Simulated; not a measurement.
# Free energy of Ir against volume

Iridium (Ir) in the cubic space group Fm3̄m. Phonons at six volumes (PBEsol) give the vibrational free energy that is added to the static energy. Triangles mark the minima; the curves are shifted so that they don't overlap.

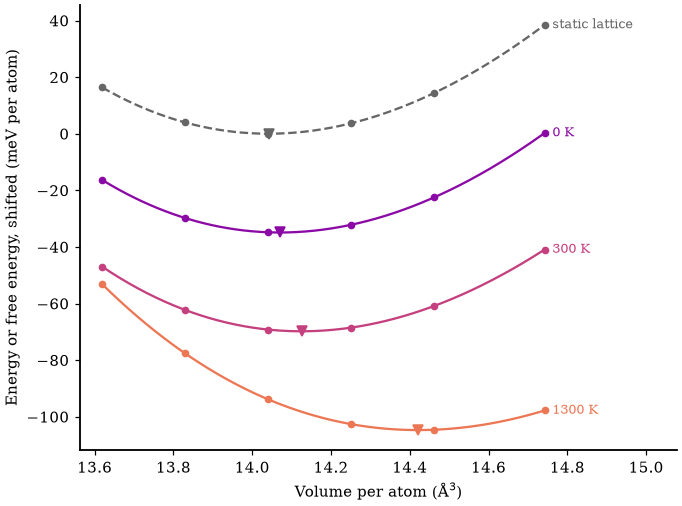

Zero-point vibrations alone move the best volume from 14.04 to 14.07 Å³ per atom, by 0.20 %. At 1300 K the minimum lies at 14.42 Å³, 2.5 % above that at 0 K. Where phonons soften on expansion, a larger volume gains entropy, and with temperature that outweighs the elastic cost.

Values given without a source come from calculations.

Run time: 75 s on 8 threads of Arm Neoverse V2, shared host (DFPT phonons, PBEsol, Ir, 1 atom, k-mesh 20×20×20, cutoff 420 eV, q-mesh 4×4×4).
